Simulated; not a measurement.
# ZnS (F-43m): S_Zn, q = −1, part 2 of 2

Wanted: the geometry of S_Zn at charge −1 in ZnS (F-43m), and the states that it brings. We take a cell of 54 host atoms with 1 Zn taken out and 1 S put in.

Plane-wave PAW DFT, r2SCAN; relaxation and single points of a defect supercell at fixed charge in a uniform background.

So far: The structure; Geometry, r2SCAN.

### Step 2. Geometry, r2SCAN (continued)

Level of this step: plane-wave PAW DFT, r2SCAN; relaxation of all atoms of a defect supercell at fixed charge in a uniform background; PAW set soft_1.

The steps of the relaxation:

```csv
step,energy less that of the first step (eV),largest force component (eV/Å)
1,0.0000,1.8512
2,-1.3417,1.9651
3,-2.3145,2.8232
4,-2.8984,1.3763
5,-3.1362,0.7243
6,-3.2811,0.4585
7,-3.3500,0.3533
8,-3.4141,0.3114
9,-3.4434,0.0853
10,-3.4484,0.1354
11,-3.4537,0.0816
12,-3.4648,0.1365
13,-3.4746,0.1204
14,-3.4702,0.2010
15,-3.4851,0.0580
16,-3.4829,0.0918
17,-3.4872,0.0312
18,-3.4877,0.0173
19,-3.4879,0.0140
```

Relaxation steps 14, 16 were tried and not accepted.

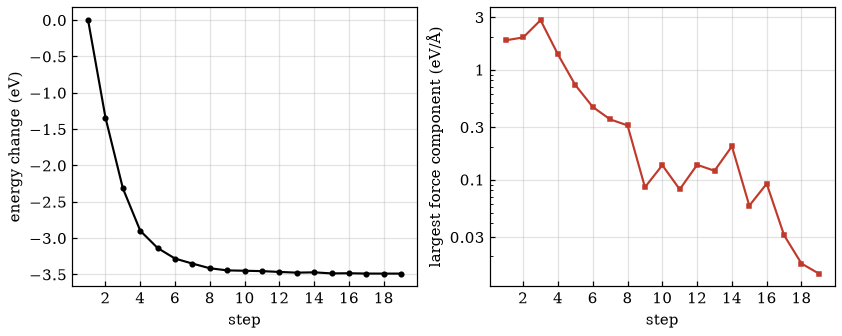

Energy and largest force along the relaxation.

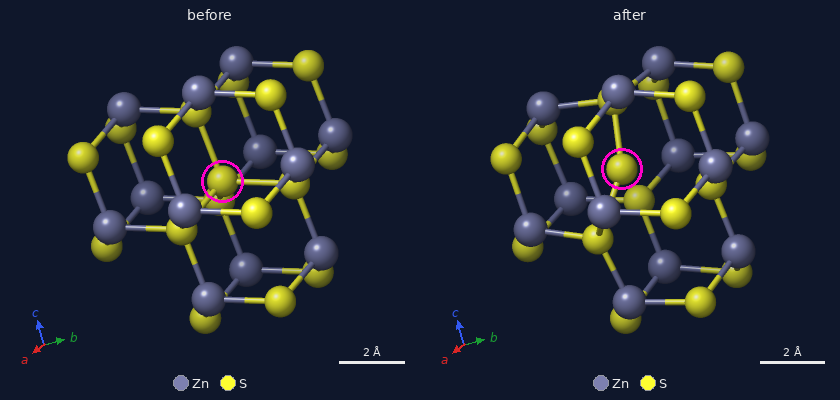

Before and after: the atoms that start within 5 Å of the centre. S47, which moves most, is ringed if it is among them.

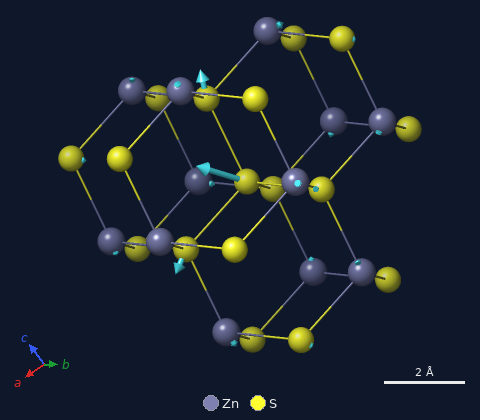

Displacements in the relaxation from the typed sites near the centre, exaggerated, the mean shift taken out; the longest in the cell stands for 1.04 Å.

The atoms that moved most (Å, from the sites as typed, ahead of the random displacement, the mean shift of all atoms taken out):

```csv
atom,dx,dy,dz,length
S47,0.259,1.002,0.091,1.039
S24,0.286,0.158,-0.230,0.399
S40,-0.214,0.100,0.246,0.341
Zn25,0.055,-0.125,-0.063,0.150
Zn9,-0.066,-0.089,0.061,0.127
Zn41,0.037,-0.101,0.048,0.118
Zn29,-0.078,0.006,0.064,0.101
Zn53,-0.064,-0.048,-0.060,0.100
```

The largest force component ends at 0.0140 eV/Å, within the tolerance of 0.02 eV/Å. The energy fell by 3.49 eV, counted from the randomly displaced start.

Neighbours of S47 at the end:

```csv
atom,distance (Å)
S24,2.220
S40,2.402
S28,2.831
Zn43,3.063
Zn11,3.150
S22,3.173
Zn37,3.334
Zn5,3.431
S42,3.463
```

Among the bonds that opened: S22–S47 2.33 to 3.17 Å.

### Step 3. Single point

Defect states can disperse in a cell of this size, so the energy is taken again at a 2×2×2 shifted mesh, on the relaxed structure. This run also reports how far each state near the gap is spread, and the spin density at the nuclei.

The sampling is now a 2×2×2 shifted mesh.

qm1_M1.point/input.yaml reads:

```yaml
crystal:
  checkpoint: "../qm1_M1.relax.run"
  host: checkpoint
total_charge: -1
basis:
  ecutwfc: 500
  xc_grid: 2
hamiltonian:
  xc: r2scan
  pseudopotentials: { kind: paw, paw: { folder: soft_1 } }
kpoints:
  mp_grid: { grid: [2, 2, 2], shift: [0.5, 0.5, 0.5] }
magnetization:
  spin_polarized: true
  initial_magnetization: 1
  spin_locking: { lock_magnetization: hard }
scf:
  occupations: { method: fermi_dirac, width: 0.01 }
  max_iter: 100
output:
  forces: true
  eigenvalues: true
  charged_corrections:
    epsilon: 6.09
    static_epsilon: 9.21
    defect_position: [0.666667, 0.333333, 0.666667]
  eigenstates: { localisation: true }
  populations: true
  efg: {}
checkpoint:
  read: "../qm1_M1.relax.run"
  write: "../qm1_M1.point.run"
  compress: false
  write_wavefunctions: false
  write_every: 100000
```

The run is started by

```console
$ dft run input.yaml --threads 4 --pin off --max-ram 15073MiB --backend cpu --events-out ev --progress --plain --runs-dir out
```

Numbers of over 12 decimals in the logs are rounded to 6 here.

Output:

```text
[...]
crystal.checkpoint: the structure is that of <dir>, a `relax` run, at its step 19: its result, under r2scan at a charge of -1 e; 54 atoms read, 0 with a starting moment; crystal.structure_sha256 for this input is
[...]
Crystal: 54 atoms, lattice volume = 1057.178 Å³
Basis set: ecut = 500 eV, 26813 PW (Γ), exchange–correlation on 180×180×180 points (8 copies of the dense FFT grid, shifted against one another)
Bands: 295, of which v1, the nominal top of the filled ones, is band 241 counted from 1 (240 counted from 0)
Symmetry: 1 space group operations
[...]
k-points: 4 of 8 (time reversal used)
[...]
Stability of the state it starts from, as read at its close in the collinear treatment: not read, because the mixer in use, unlike msr1, does not test its closes by its own steps (another_mixer); its run was given moments
Starting moments: Σ|m| = 1 μB on 54 of 54 sites; this step starts from the density that it was given
[...]
SCF iter  13: F=-111871.901616 eV  HF=-111871.901616 eV  |F-HF|=1.38e-9  |Δ(HF+E_count)|=   3.06e-8  Δρ=4.84e-7 (↑4.42e-7 ↓4.84e-7)  dr2=8.00e-9  dr2_τ=7.94e-11  dr2_m=1.92e-10  M=1.000 μB ∫|m|=1.144 μB  ethr=7.15e-12  ⟨swp⟩=4.0  Hψ=7975  notcnv=0
SCF 1 converged in 13 iterations: F = -111871.901616 eV  dr2 = 8.00e-9
[...]
this state was not tested for a lower state beside it, because the mixer in use, unlike msr1, does not test its closes by its own steps (another_mixer; see scf.mixing.algorithm and scf.lower_state_search)
SCF converged after 13 iterations
Magnetization: 1.0000 μB (241.0000 up, 240.0000 down)
Absolute magnetization: 1.1455 μB (∫|ρ↑−ρ↓|, with the PAW one-centre terms)
[...]
Per-site moments (μB) at R_I (Å): [(-4.880481270622253e-6, 0.962036), (0.014064, 0.957146), (-2.534698998712008e-6, 0.961837), [... 51 left out ...]
Free energy (F): -111871.901616 eV
[...]
Internal energy: -111871.901616 eV  (E = F + TS)
E sigma→0 (E₀):  -111871.901616 eV
Fermi energy:    6.820624 (↑ 7.545857, ↓ 6.820622) eV
[...]
--- Forces (eV/Å), atoms counted from 1 ---
  atom   1  Zn     0.02960496     0.01831104     0.03010561
  atom   2  S     -0.00311620    -0.03288978    -0.02067474
  [... 19 atoms left out ...]
  atom  22  S     -0.00841148    -0.02768059    -0.00464924
  [... 1 atom left out ...]
  atom  24  S     -0.13887339     0.07876265     0.05928645
  [... 3 atoms left out ...]
  atom  28  S      0.02990778    -0.15816307     0.05219065
  [... 6 atoms left out ...]
  atom  35  Zn     0.00598617     0.04550644     0.02249714
  [... 4 atoms left out ...]
  atom  40  S     -0.01428645     0.06952018    -0.06627421
  atom  41  Zn     0.01997999     0.02637546     0.01902526
  [... 3 atoms left out ...]
  atom  45  Zn     0.02449148     0.02969294     0.02684785
  [... 1 atom left out ...]
  atom  47  S      0.08558262     0.03185031    -0.10928337
  [... 3 atoms left out ...]
  atom  51  Zn     0.02096240     0.05010701     0.00256212
  [... 1 atom left out ...]
  atom  53  Zn     0.01493954     0.00529531     0.01432887
  [... 1 atom left out ...]
  max |Σ_I F_I| component: 1.10e-3 eV/Å
--- PAW observables at the nuclei: V_zz in 10²¹ V/m², potentials from the cell's mean, atoms counted from 1 ---
  [... 42 lines on atoms farther from the defect left out ...]
  atom  22  S  V_zz =    -8.495815   η = 0.0290   by run symmetry: allowed
            electrostatic potential = -1633.668973 V   contact ρ = 19866.957370 e/Å³   contact ρ_s (e/Å³): all electrons -0.003745, valence -0.004655
  [... 2 lines on atoms farther from the defect left out ...]
  atom  24  S  V_zz =    +7.222705   η = 0.4304   by run symmetry: allowed
[...]
atom  28  S  V_zz =    -3.111352   η = 0.2593   by run symmetry: allowed
[...]
atom  35  Zn V_zz =    -2.299452   η = 0.6026   by run symmetry: allowed
[...]
atom  40  S  V_zz =    -4.018814   η = 0.8360   by run symmetry: allowed
[...]
atom  41  Zn V_zz =    -4.016108   η = 0.4025   by run symmetry: allowed
[...]
atom  45  Zn V_zz =    -3.830917   η = 0.5792   by run symmetry: allowed
[...]
atom  47  S  V_zz =   -31.687447   η = 0.7966   by run symmetry: allowed
[...]
atom  51  Zn V_zz =    -2.242835   η = 0.4356   by run symmetry: allowed
[...]
atom  53  Zn V_zz =    -2.821504   η = 0.2325   by run symmetry: allowed
[...]
--- Charged-cell corrections in eV (Makov–Payne, q = -1.000 e, ε = 6.090 of the electrons, 9.210 with the ions) ---
[...]
E_corr1          = +0.335193  (monopole, q²α_M/2εL)
  F Makov-Payne    = n/a  (the rows are of the electrons' constant alone; dft place-levels tells what screens the charge)
[...]
--- Band table (eV; the first three rows and the last of 8) ---
[...]
[... further k-points left out ...]
--- Löwdin populations: 54 sites ---
  site symbol       q [e]    m [muB]
     0     Zn     10.6790    -0.0001
     1      S      7.1323     0.0187
  [... 19 atoms left out ...]
    21      S      7.1156     0.0070
  [... 1 atom left out ...]
    23      S      6.7621     0.0339
  [... 3 atoms left out ...]
    27      S      7.0019     0.1879
  [... 6 atoms left out ...]
    34     Zn     10.6784     0.0010
  [... 4 atoms left out ...]
    39      S      6.9109     0.0514
    40     Zn     10.6818    -0.0000
  [... 3 atoms left out ...]
    44     Zn     10.6785    -0.0001
  [... 1 atom left out ...]
    46      S      6.1844     0.6250
  [... 3 atoms left out ...]
    50     Zn     10.6786     0.0022
  [... 1 atom left out ...]
    52     Zn     10.6785    -0.0016
  [... 1 atom left out ...]
  spilling = 0.010778 (of n_electrons = 481.000000)
```

Wall time 6.7 min (4 threads of Arm Neoverse V2, shared host); peak memory 8 GiB.

Under r2SCAN at a 2×2×2 shifted mesh the largest force component on this structure is 0.16 eV/Å, so it isn't at rest in these settings.

From eigenstates.tsv, first k-point; energies on the run's zero. The participation number counts the atoms that a state is spread over, of 54; bands count from 0.

```csv
spin,band,energy (eV),occupation,participation,largest share on,share
down,234,5.080,1.00,35.4,S22,0.08
down,235,5.105,1.00,16.7,S40,0.14
down,236,5.418,1.00,24.6,S40,0.10
down,237,5.465,1.00,30.0,S40,0.09
down,238,5.512,1.00,29.8,S28,0.09
down,239,6.422,1.00,4.1,S47,0.44
down,240,7.197,0.00,3.4,S47,0.51
down,241,8.734,0.00,50.3,Zn1,0.03
down,242,9.430,0.00,46.5,Zn19,0.03
down,243,9.591,0.00,39.1,Zn37,0.06
down,244,9.624,0.00,31.1,S47,0.08
up,235,5.060,1.00,33.9,S22,0.08
up,236,5.319,1.00,13.4,S22,0.14
up,237,5.443,1.00,35.3,S22,0.07
up,238,5.464,1.00,36.0,S22,0.07
up,239,6.036,1.00,4.5,S47,0.38
up,240,6.282,1.00,4.3,S47,0.41
up,241,8.728,0.00,50.4,Zn1,0.03
up,242,9.427,0.00,47.2,Zn3,0.03
up,243,9.539,0.00,15.3,S47,0.17
up,244,9.594,0.00,43.2,Zn21,0.06
up,245,9.709,0.00,44.4,Zn27,0.04
```

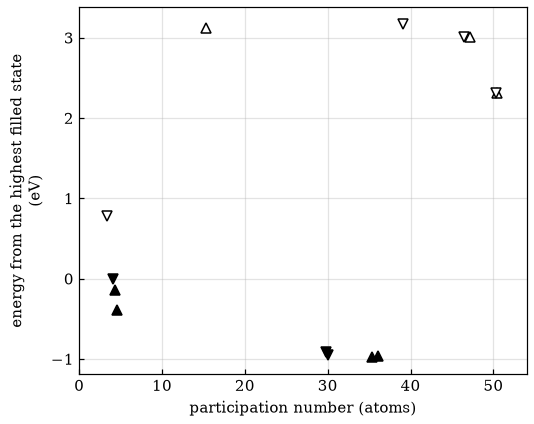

States next to the filling edge at the first k-point: energy against spread. Filled marks are occupied, open marks empty; triangles up and down are the spins.

Under r2SCAN at the first k-point of a 2×2×2 shifted mesh, the highest filled state is spin down, spread over 4 of 54 atoms, and the lowest empty one, 0.77 eV above it, is spin down, spread over 3 of 54 atoms.

Valence electrons by atom (Löwdin), nearest atoms first, with the excess over far atoms of the same element, which can also hold differences between inequivalent host sites (the log counts sites from 0):

```csv
atom,distance from the centre (Å),electrons,excess
S47,1.04,6.184,-0.957
S28,2.27,7.002,-0.140
S22,2.31,7.116,-0.026
S40,2.66,6.911,-0.231
S24,2.73,6.762,-0.380
Zn53,3.73,10.678,-0.001
Zn51,3.74,10.679,-0.001
Zn45,3.74,10.678,-0.001
```

The largest moments in the atoms' spheres: S47 0.36, S28 0.12, S40 0.04, S24 0.03, S2 0.01, S32 0.01 μB.

Contact couplings A = (2/3) μ0 ge μB gN μN ρs / (2S h), for each element's most abundant magnetic isotope:

```csv
atom,isotope,distance from the centre (Å),contact spin density (e/Å³),A (MHz)
S28,33S,2.27,1.80,91.7
S47,33S,1.04,0.510,26.0
Zn25,67Zn,3.90,0.439,18.2
S40,33S,2.66,0.355,18.1
Zn9,67Zn,3.90,0.345,14.3
Zn37,67Zn,3.87,0.256,10.7
S24,33S,2.73,0.208,10.6
Zn53,67Zn,3.73,-0.165,-6.9
S2,33S,5.86,0.121,6.2
Zn5,67Zn,3.82,0.145,6.0
```

From the caveats of place-levels on the r2SCAN run of this state at a 2×2×2 shifted mesh, each cut to its opening words:

- charge −1 (1 μB): its alignment with the host at atomic sites is doubtful: the mean over the far sites moves by +0.1008 eV from their farther parts to their nearer, more than [...]
- charge −1 (1 μB): flagged: stability check not made

### Step 4. Outcome

```json
{
  "charge": "−1",
  "total moment": "1.00 μB, locked in the input",
  "energy gained in the first finished relaxation of this state as set up": "3.49 eV, from the randomly displaced start",
  "largest displacement from the ideal sites": "1.04 Å",
  "neighbours of S47": "S 2.22, S 2.40, S 2.83, Zn 3.06, Zn 3.15, S 3.17 Å",
  "correction by place-levels, image charge and alignment (r2SCAN)": "0.23 eV",
  "move of S47 off its site": "1.04 Å",
  "highest filled state at the first k-point": "spin down, spread over 4 of 54 atoms",
  "lowest empty state at the first k-point": "0.77 eV above it, spin down, spread over 3 of 54 atoms",
  "largest moment in an atom's sphere": "0.36 μB on S47"
}
```

**Reading.** At charge −1 the cell relaxes by 3.49 eV from its start (a figure that depends in part on that start) in its first finished relaxation; after the last one (r2SCAN) atoms stand up to 1.04 Å from the ideal sites; at the first k-point the highest filled state is spread over 4 of 54 atoms and the lowest empty one lies 0.77 eV above it. place-levels (r2SCAN) holds charge −1 at 1 μB, and puts (0/−1) at 1.49 eV and (−1/−2) at 1.82 eV above the valence top, with a gap of 2.70 eV. The energy fell by 3.488 eV from the randomly displaced start; against the sites as typed, S47 ends farthest off, by 1.04 Å, once the mean shift is taken out. S47 ends 1.04 Å from where it was put, so the defect's name tells the start alone. Against a neutral run at the same places, place-levels reads the difference in charge as narrow (1.52 Å where it is widest against the cell, wide from 1.62 Å); the carrier so read can be that of either run. What this leaves open: r2SCAN makes the gap too small and tends to spread out bound carriers; force components of up to 0.16 eV/Å remain in a run at the final settings.

[Logs are printed without paths, hosts, clocks, repeated set-up lines and the standing remarks that a program may print on its own settings, such as how far it seeks lower states.]

[Hosts, paths, dates, database ids (printed as entryN), source tags and the programs' standing remarks are cut or masked in the printed files.]

[A defect's name tells the site on which it was built; relaxed atoms can leave that site.]

[For some hosts the program warned that the k-mesh of the response run may be too coarse for force constants and the static dielectric constant; such warnings are not shown here.]
